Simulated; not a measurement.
# WCl (doublet): the correlation ladder, def2-TZVPP

How much of the correlation energy of WCl (doublet) does each wave-function method recover here?

Computed with an electronic-structure code, Gaussian basis. Level: def2-TZVPP, core rule «outside noble gas», up to 9 orbitals frozen.

To be run: UHF; CCSD(T) on ROHF; CCSD(T) on UHF; CCSDT(Q) on ROHF; CCSDT(Q) on UHF.

7 further runs of the same task are left out: 2 for a known fault of the program, 5 set aside as unsound or not needed.

## (1) The geometry

The geometry is a PBE0/def2-TZVP stationary point (not a proven minimum) of the parent state, kept for this charge and spin. No spin-orbit coupling is included. Elements past krypton take def2 core potentials.

2 atoms, charge 0, spin multiplicity 2.

Atoms are counted from 1 here; the program's logs count them from 0.

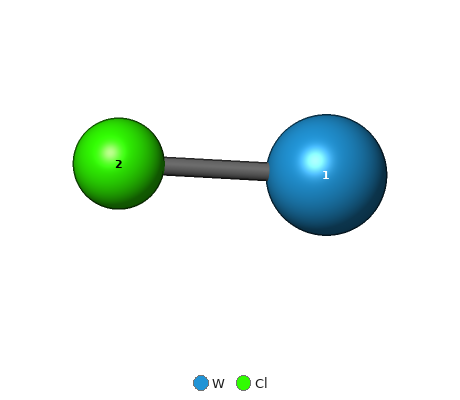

The geometry (tungsten blue, chlorine green); atoms are numbered from 1 in the order of the file.

Coordinates:

```
W     0.0000    0.0000    0.0000
Cl    0.0000    0.0000    2.2330
```

In the tables R marks a restricted open-shell determinant and U an unrestricted one; energies count from the table's Hartree-Fock row.

## (2) UHF

in.yaml

```yaml
crystal:
  periodic: [false, false, false]
  atoms:
    - {symbol: W, position_ang: [0.000000, 0.000000, 0.000000]}
    - {symbol: Cl, position_ang: [0.000000, 0.000000, 2.233000]}
basis:
  gaussian: {orbitals: def2-TZVPP}
magnetization: {spin_polarized: true, initial_magnetization: 1}
hamiltonian: {xc: hf}
output: {orbitals: {seedname: orbitals}}
```

Started as:

```sh
> dft run in.yaml --threads 1 --pin off --events-out ev --progress --plain --max-ram 2816MiB --backend cpu
```

Output, shortened:

```text
Functional definition: HF
  name "HF"
  cite "Fock, Z. Phys. 61, 126 (1930) doi:10.1007/BF01340294"
  parent pbe
[...]
887 factors; their error is unknown
[...]
mean field -14309.31057895 eV, -525.8574645773 hartree, gradient 7.2e-6 eV, S^2 2.629522; 12 other end points of the search recorded, 0 dependent functions left out
reference -14309.31057895 eV, -525.8574645773 hartree; 16, 15 occupied and 82, 83 virtual orbitals, 887 factors
Total energy: -14309.31057895 eV, -525.8574645773 hartree
```

It took 25 s on 1 thread of AMD EPYC 7R13, shared host; peak memory 0.26 GiB.

From the report: ⟨S²⟩ of the determinant 2.630 (pure doublet: 0.75). The determinant is far from a pure spin state, so its energy mixes those of several spin states (harmless only where they are near-degenerate, as at dissociation).

## (3) CCSD(T) on ROHF

in.yaml

```yaml
crystal:
  periodic: [false, false, false]
  atoms:
    - {symbol: W, position_ang: [0.000000, 0.000000, 0.000000]}
    - {symbol: Cl, position_ang: [0.000000, 0.000000, 2.233000]}
basis:
  gaussian: {orbitals: def2-TZVPP}
magnetization: {spin_polarized: false, initial_magnetization: 1}
correlation: {method: ccsd_t, electrons: outside_noble_gas}
```

Started as:

```sh
> dft run in.yaml --threads 2 --pin off --events-out ev --progress --plain --max-ram 16896MiB --backend cuda --devices 0, --max-vram 18GiB
```

Output, shortened:

```text
Functional definition: HF
  name "HF"
  cite "Fock, Z. Phys. 61, 126 (1930) doi:10.1007/BF01340294"
  parent pbe
[...]
620 factors; integrals over basis functions are off by at most 1.0e-3 eV
[...]
mean field -14307.90814867 eV, -525.8059262152 hartree, gradient 2.1e-6 eV, S^2 0.750000; 42 other end points of the search recorded, 0 dependent functions left out
[...]
determinant -14307.90814867 eV, -525.8059262152 hartree, with singles and doubles -14317.55942647 eV, -526.1606041325 hartree
determinant -14307.85323459 eV, -525.8039081599 hartree, with singles and doubles -14317.54336609 eV, -526.1600139242 hartree
determinant -14307.83099666 eV, -525.8030909312 hartree, with singles and doubles -14317.50776800 eV, -526.1587057186 hartree
determinant -14307.82059591 eV, -525.8027087107 hartree, with singles and doubles -14317.52260971 eV, -526.1592511413 hartree
[...]
determinant -14307.51014276 eV, -525.7912997678 hartree, with singles and doubles -14317.21332617 eV, -526.1478851810 hartree
determinant -14307.49633156 eV, -525.7907922156 hartree, with singles and doubles -14317.27223516 eV, -526.1500500466 hartree
determinant -14307.18873442 eV, -525.7794882292 hartree, with singles and doubles -14317.13356222 eV, -526.1449539099 hartree
[...]
unrestricted determinant -14309.31066780 eV, -525.8574678426 hartree, S^2 2.6295
9 core orbitals not correlated: weight in the atoms' cores, before any rotation towards them, 0.998 or more for the frozen orbitals, at most 0.002 for the correlated occupied ones
reference -14307.85323459 eV, -525.8039081599 hartree; 7, 6 occupied and 82, 83 virtual orbitals, 620 factors
second order -8.88599765 eV of doubles, -0.02083634 eV of singles
cycle   1  -9.64733930 eV  change    2.8e-6 eV  update   8.5e-6
perturbative correction -0.56534056 eV, -0.0207758824 hartree
Total energy: -14318.06591445 eV, -526.1792172225 hartree
```

It took 2.4 min on 1 × H100 (card shared with other runs) with 2 threads of AMD EPYC 7R13, shared host; peak host memory 0.88 GiB.

From the report: correlation -10.2127 eV; T1 0.068; largest double amplitude 0.08.

## (4) CCSD(T) on UHF

in.yaml: that of step 3 with these lines changed.

```diff
@@ -7,3 +7,3 @@
   gaussian: {orbitals: def2-TZVPP}
-magnetization: {spin_polarized: false, initial_magnetization: 1}
+magnetization: {spin_polarized: true, initial_magnetization: 1}
 correlation: {method: ccsd_t, electrons: outside_noble_gas}
```

The command is unchanged.

Output, shortened:

```text
Functional definition: HF
  name "HF"
  cite "Fock, Z. Phys. 61, 126 (1930) doi:10.1007/BF01340294"
  parent pbe
[...]
620 factors; integrals over basis functions are off by at most 1.0e-3 eV
[...]
mean field -14309.31066780 eV, -525.8574678426 hartree, gradient 3.5e-6 eV, S^2 2.629520; 64 other end points of the search recorded, 0 dependent functions left out
determinant -14309.31066780 eV, -525.8574678426 hartree, with singles and doubles -14318.43262789 eV, -526.1926936926 hartree
determinant -14309.25016693 eV, -525.8552444766 hartree, with singles and doubles -14318.38200183 eV, -526.1908332193 hartree
determinant -14309.24764805 eV, -525.8551519094 hartree, with singles and doubles -14318.38681458 eV, -526.1910100848 hartree
determinant -14309.10577067 eV, -525.8499380118 hartree, with singles and doubles -14318.11121145 eV, -526.1808818564 hartree
[...]
determinant -14307.85500389 eV, -525.8039731804 hartree, with singles and doubles -14316.96605652 eV, -526.1387981888 hartree
determinant -14307.80395415 eV, -525.8020971372 hartree, with singles and doubles -14316.86646499 eV, -526.1351382676 hartree
9 core orbitals not correlated: weight in the atoms' cores, before any rotation towards them, 0.997 or more for the frozen orbitals, at most 0.002 for the correlated occupied ones
reference -14309.25016693 eV, -525.8552444766 hartree; 7, 6 occupied and 82, 83 virtual orbitals, 620 factors
second order -8.24347673 eV of doubles, -0.00000000 eV of singles
cycle   1  -9.30138302 eV  change   -7.6e-7 eV  update   5.7e-6
[...]
cycle   7  -9.30136295 eV  change    2.4e-6 eV  update   1.2e-6
perturbative correction -0.87925001 eV, -0.0323118417 hartree
WARN: the results are in doubt because among natural orbitals the method converges to other amplitudes
Total energy: -14319.43077989 eV, -526.2293751021 hartree
In doubt: among natural orbitals the method converges to other amplitudes
```

Wall time 3.1 min (1 × H100 (card shared with other runs) with 2 threads of AMD EPYC 7R13, shared host); peak host memory 0.96 GiB.

From the report: ⟨S²⟩ of the determinant 2.626 (pure doublet: 0.75); correlation -10.1806 eV; T1 0.030; largest double amplitude 0.20. The determinant is far from a pure spin state, so its energy mixes those of several spin states (harmless only where they are near-degenerate, as at dissociation). Mind the lines of doubt at the end of the log.

## (5) CCSDT(Q) on ROHF

in.yaml

```yaml
crystal:
  periodic: [false, false, false]
  atoms:
    - {symbol: W, position_ang: [0.000000, 0.000000, 0.000000]}
    - {symbol: Cl, position_ang: [0.000000, 0.000000, 2.233000]}
basis:
  gaussian: {orbitals: def2-TZVPP}
magnetization: {spin_polarized: false, initial_magnetization: 1}
correlation: {method: ccsdt_q, electrons: outside_noble_gas}
```

The command is unchanged.

Output:

```text
Functional definition: HF
  name "HF"
  cite "Fock, Z. Phys. 61, 126 (1930) doi:10.1007/BF01340294"
  parent pbe
  exchange = exact_x
  correlation = 0
1156 factors; integrals over basis functions are off by at most 1.6e-7 eV
mean field evaluation 1: about -14305.6790 eV, gradient 1.9e1 eV
mean field evaluation 2: about -14305.8011 eV, gradient 1.9e1 eV
mean field evaluation 4: about -14307.1055 eV, gradient 2.7e0 eV
mean field evaluation 8: about -14307.1702 eV, gradient 5.4e-1 eV
mean field evaluation 16: about -14307.1888 eV, gradient 3.0e-6 eV
mean field evaluation 32: about -14307.1888 eV, gradient 1.8e-5 eV
mean field evaluation 64: about -14307.4207 eV, gradient 8.8e-1 eV
mean field evaluation 96: about -14307.1888 eV, gradient 9.5e-5 eV
mean field evaluation 128: about -14307.1710 eV, gradient 1.9e0 eV
mean field evaluation 160: about -14307.4964 eV, gradient 8.5e-3 eV
mean field evaluation 192: about -14307.8060 eV, gradient 1.5e0 eV
mean field evaluation 224: about -14307.4149 eV, gradient 3.2e-6 eV
mean field evaluation 256: about -14307.3499 eV, gradient 4.4e0 eV
mean field evaluation 288: about -14307.1888 eV, gradient 2.5e-4 eV
mean field evaluation 320: about -14307.8650 eV, gradient 1.9e0 eV
mean field evaluation 352: about -14307.8600 eV, gradient 1.2e0 eV
mean field evaluation 384: about -14307.8511 eV, gradient 3.1e0 eV
mean field evaluation 416: about -14307.6213 eV, gradient 2.2e0 eV
mean field evaluation 448: about -14307.8307 eV, gradient 1.4e-1 eV
mean field evaluation 480: about -14307.8964 eV, gradient 1.3e0 eV
mean field evaluation 512: about -14307.7849 eV, gradient 6.3e-1 eV
mean field evaluation 544: about -14307.6604 eV, gradient 2.6e0 eV
mean field evaluation 576: about -14307.8079 eV, gradient 1.1e-3 eV
mean field evaluation 608: about -14306.3056 eV, gradient 1.9e1 eV
mean field evaluation 640: about -14307.3341 eV, gradient 2.2e0 eV
mean field evaluation 672: about -14307.8206 eV, gradient 1.1e-3 eV
mean field evaluation 704: about -14304.1509 eV, gradient 1.5e1 eV
mean field evaluation 736: about -14307.8310 eV, gradient 8.3e-3 eV
mean field evaluation 768: about -14306.8822 eV, gradient 3.8e0 eV
mean field evaluation 800: about -14307.6317 eV, gradient 9.4e-1 eV
mean field evaluation 832: about -14307.7004 eV, gradient 4.8e-1 eV
mean field evaluation 864: about -14307.3961 eV, gradient 1.4e0 eV
mean field evaluation 896: about -14307.8079 eV, gradient 1.2e-2 eV
mean field evaluation 928: about -14307.1157 eV, gradient 3.3e-4 eV
mean field evaluation 960: about -14307.8310 eV, gradient 1.6e-2 eV
mean field evaluation 992: about -14306.5407 eV, gradient 5.7e0 eV
mean field evaluation 1024: about -14306.7600 eV, gradient 1.3e-1 eV
mean field evaluation 1056: about -14304.7127 eV, gradient 8.8e0 eV
mean field evaluation 1088: about -14305.7878 eV, gradient 8.9e-1 eV
mean field evaluation 1120: about -14305.5023 eV, gradient 6.7e0 eV
mean field evaluation 1152: about -14305.6318 eV, gradient 3.2e0 eV
mean field evaluation 1184: about -14305.3829 eV, gradient 2.1e1 eV
mean field evaluation 1216: about -14307.8206 eV, gradient 1.4e-3 eV
mean field evaluation 1248: about -14307.8021 eV, gradient 4.0e-1 eV
mean field evaluation 1280: about -14307.8079 eV, gradient 4.2e-4 eV
mean field evaluation 1312: about -14307.4963 eV, gradient 2.5e-2 eV
mean field evaluation 1344: about -14306.8090 eV, gradient 1.5e1 eV
mean field evaluation 1376: about -14307.5101 eV, gradient 2.3e-2 eV
mean field evaluation 1408: about -14307.4146 eV, gradient 1.1e-1 eV
mean field evaluation 1440: about -14306.4925 eV, gradient 8.1e0 eV
mean field evaluation 1472: about -14306.2310 eV, gradient 1.0e1 eV
mean field evaluation 1504: about -14305.7546 eV, gradient 1.6e1 eV
mean field evaluation 1536: about -14306.6602 eV, gradient 1.6e-1 eV
mean field evaluation 1568: about -14305.8130 eV, gradient 5.4e0 eV
mean field evaluation 1600: about -14305.8191 eV, gradient 6.4e0 eV
mean field evaluation 1632: about -14305.8700 eV, gradient 5.5e-1 eV
mean field evaluation 1664: about -14305.8193 eV, gradient 5.6e0 eV
mean field evaluation 1696: about -14305.9460 eV, gradient 1.2e0 eV
mean field evaluation 1728: about -14305.7178 eV, gradient 6.5e-4 eV
mean field evaluation 1760: about -14306.3101 eV, gradient 2.8e0 eV
mean field evaluation 1792: about -14301.7090 eV, gradient 2.2e1 eV
mean field evaluation 1824: about -14307.4964 eV, gradient 1.0e-3 eV
mean field evaluation 1856: about -14307.4143 eV, gradient 1.9e-1 eV
mean field evaluation 1888: about -14307.7593 eV, gradient 1.7e0 eV
mean field evaluation 1920: about -14307.2792 eV, gradient 1.1e1 eV
mean field evaluation 1952: about -14304.9393 eV, gradient 1.2e-2 eV
mean field evaluation 1984: about -14306.7613 eV, gradient 4.7e-3 eV
mean field evaluation 2016: about -14304.8034 eV, gradient 5.9e0 eV
mean field evaluation 2048: about -14305.7176 eV, gradient 9.2e-2 eV
mean field evaluation 2080: about -14305.8882 eV, gradient 4.8e-1 eV
mean field evaluation 2112: about -14305.9113 eV, gradient 1.4e0 eV
mean field evaluation 2144: about -14305.9487 eV, gradient 1.2e0 eV
mean field evaluation 2176: about -14305.5041 eV, gradient 4.8e-3 eV
mean field evaluation 2208: about -14304.2688 eV, gradient 1.0e1 eV
mean field evaluation 2240: about -14304.9402 eV, gradient 1.5e0 eV
mean field evaluation 2272: about -14307.5848 eV, gradient 5.3e0 eV
mean field evaluation 2304: about -14307.5102 eV, gradient 1.6e-2 eV
mean field evaluation 2336: about -14307.1725 eV, gradient 1.2e0 eV
mean field evaluation 2368: about -14307.1888 eV, gradient 2.8e-3 eV
mean field evaluation 2400: about -14307.8206 eV, gradient 4.2e-2 eV
mean field evaluation 2432: about -14307.5102 eV, gradient 2.0e-4 eV
mean field evaluation 2464: about -14307.1887 eV, gradient 4.9e-2 eV
mean field evaluation 2496: about -14307.1888 eV, gradient 1.2e-2 eV
mean field evaluation 2528: about -14307.5101 eV, gradient 4.6e-2 eV
mean field evaluation 2560: about -14303.4170 eV, gradient 6.1e0 eV
mean field evaluation 2592: about -14306.6701 eV, gradient 1.5e0 eV
mean field evaluation 2624: about -14306.6613 eV, gradient 4.7e-2 eV
mean field evaluation 2656: about -14305.8365 eV, gradient 3.1e0 eV
mean field evaluation 2688: about -14306.0076 eV, gradient 2.6e0 eV
mean field evaluation 2720: about -14305.8015 eV, gradient 2.0e0 eV
mean field evaluation 2752: about -14305.2647 eV, gradient 1.0e0 eV
mean field evaluation 2784: about -14304.4531 eV, gradient 9.9e0 eV
mean field evaluation 2816: about -14305.7892 eV, gradient 4.7e0 eV
mean field evaluation 2848: about -14305.8364 eV, gradient 3.0e0 eV
mean field evaluation 2880: about -14305.1829 eV, gradient 3.3e-1 eV
mean field evaluation 2912: about -14304.3490 eV, gradient 1.3e1 eV
mean field evaluation 2944: about -14307.0961 eV, gradient 3.6e0 eV
mean field evaluation 2976: about -14307.1885 eV, gradient 1.1e-2 eV
mean field evaluation 3008: about -14307.1887 eV, gradient 3.8e-2 eV
mean field evaluation 3040: about -14307.4105 eV, gradient 2.6e-1 eV
mean field evaluation 3072: about -14307.8079 eV, gradient 5.3e-3 eV
mean field evaluation 3104: about -14307.5079 eV, gradient 1.7e-1 eV
mean field evaluation 3136: about -14307.1882 eV, gradient 1.9e-2 eV
mean field evaluation 3168: about -14305.5169 eV, gradient 1.5e1 eV
mean field evaluation 3200: about -14302.0428 eV, gradient 2.2e1 eV
mean field evaluation 3232: about -14304.5433 eV, gradient 1.2e1 eV
mean field evaluation 3264: about -14307.6491 eV, gradient 1.2e0 eV
mean field evaluation 3296: about -14307.6365 eV, gradient 1.2e0 eV
mean field -14307.90817339 eV, -525.8059271238 hartree, gradient 1.5e-6 eV, S^2 0.750000; 45 other end points of the search recorded, 0 dependent functions left out
[... 18 lines left out ...]
determinant -14307.90817339 eV, -525.8059271238 hartree, with singles and doubles -14317.55947751 eV, -526.1606060083 hartree
determinant -14307.85325919 eV, -525.8039090640 hartree, with singles and doubles -14317.54343571 eV, -526.1600164828 hartree
determinant -14307.83102227 eV, -525.8030918721 hartree, with singles and doubles -14317.50798168 eV, -526.1587135713 hartree
determinant -14307.82062209 eV, -525.8027096726 hartree, with singles and doubles -14317.52276085 eV, -526.1592566959 hartree
determinant -14307.80789793 eV, -525.8022420684 hartree, with singles and doubles -14317.52957353 eV, -526.1595070571 hartree
determinant -14307.51016411 eV, -525.7913005525 hartree, with singles and doubles -14317.27209214 eV, -526.1500447907 hartree
determinant -14307.49635207 eV, -525.7907929693 hartree, with singles and doubles -14317.33921997 eV, -526.1525116930 hartree
determinant -14307.41493871 eV, -525.7878010835 hartree, with singles and doubles -14316.85665829 eV, -526.1347778780 hartree
determinant -14307.18876774 eV, -525.7794894536 hartree, with singles and doubles -14317.16984751 eV, -526.1462873696 hartree
determinant -14307.18876774 eV, -525.7794894536 hartree, with singles and doubles -14317.16962269 eV, -526.1462791077 hartree
determinant -14307.11570165 eV, -525.7768043242 hartree, with singles and doubles -14316.55126228 eV, -526.1235547817 hartree
determinant -14306.76125315 eV, -525.7637785822 hartree, with singles and doubles -14316.39478045 eV, -526.1178041806 hartree
determinant -14306.66131202 eV, -525.7601058133 hartree, with singles and doubles -14316.68282059 eV, -526.1283894606 hartree
determinant -14305.81096174 eV, -525.7288560169 hartree, with singles and doubles -14315.26556860 eV, -526.0763064106 hartree
determinant -14305.71780806 eV, -525.7254326824 hartree, with singles and doubles -14315.38383096 eV, -526.0806524721 hartree
determinant -14305.50412519 eV, -525.7175799817 hartree, with singles and doubles -14315.60607895 eV, -526.0888199351 hartree
determinant -14305.41963365 eV, -525.7144749750 hartree, with singles and doubles -14315.08271391 eV, -526.0695866248 hartree
determinant -14305.14265744 eV, -525.7042962869 hartree, with singles and doubles -14314.75006623 eV, -526.0573620477 hartree
determinant -14304.93926496 eV, -525.6968217512 hartree, with singles and doubles -14314.67956188 eV, -526.0547710608 hartree
determinant -14304.71895842 eV, -525.6887256353 hartree, with singles and doubles -14314.15846722 eV, -526.0356211852 hartree
determinant -14307.90817339 eV, -525.8059271238 hartree, with singles and doubles -14317.48990880 eV, -526.1580494052 hartree
determinant -14307.85325919 eV, -525.8039090640 hartree, with singles and doubles -14317.50059229 eV, -526.1584420163 hartree
determinant -14307.83102227 eV, -525.8030918721 hartree, with singles and doubles -14317.45567032 eV, -526.1567911642 hartree
determinant -14307.82062209 eV, -525.8027096726 hartree, with singles and doubles -14317.46302237 eV, -526.1570613471 hartree
determinant -14307.80789793 eV, -525.8022420684 hartree, with singles and doubles -14317.47458876 eV, -526.1574864040 hartree
determinant -14307.51016411 eV, -525.7913005525 hartree, with singles and doubles -14317.21334157 eV, -526.1478857469 hartree
determinant -14307.49635207 eV, -525.7907929693 hartree, with singles and doubles -14317.27225582 eV, -526.1500508058 hartree
determinant -14307.18876774 eV, -525.7794894536 hartree, with singles and doubles -14317.13358808 eV, -526.1449548603 hartree
determinant -14307.18876774 eV, -525.7794894536 hartree, with singles and doubles -14317.13358808 eV, -526.1449548603 hartree
[... 1 line left out ...]
unrestricted determinant -14309.31069449 eV, -525.8574688235 hartree, S^2 2.6295
9 core orbitals not correlated: weight in the atoms' cores, before any rotation towards them, 0.998 or more for the frozen orbitals, at most 0.002 for the correlated occupied ones
[... 1 line left out ...]
second order -8.88602143 eV of doubles, -0.02083642 eV of singles
[... 363 lines left out ...]
the amplitudes didn't converge, or were refused; trying again from the screening CCSD amplitudes
[... 438 lines left out ...]
Error: not converged in 300 cycles: update norm 1.163e-5, energy change 1.850e-6 eV, smallest ratio of the change in the update to the step in singles and doubles: 1.2e-2
```

Run time: 11 min. Hardware: 1 × H100 (card shared with other runs) with 2 threads of AMD EPYC 7R13, shared host; peak host memory 2.2 GiB.

The run did not converge; it gives no energy for the table.

(Part 1 of 2 ends here.)
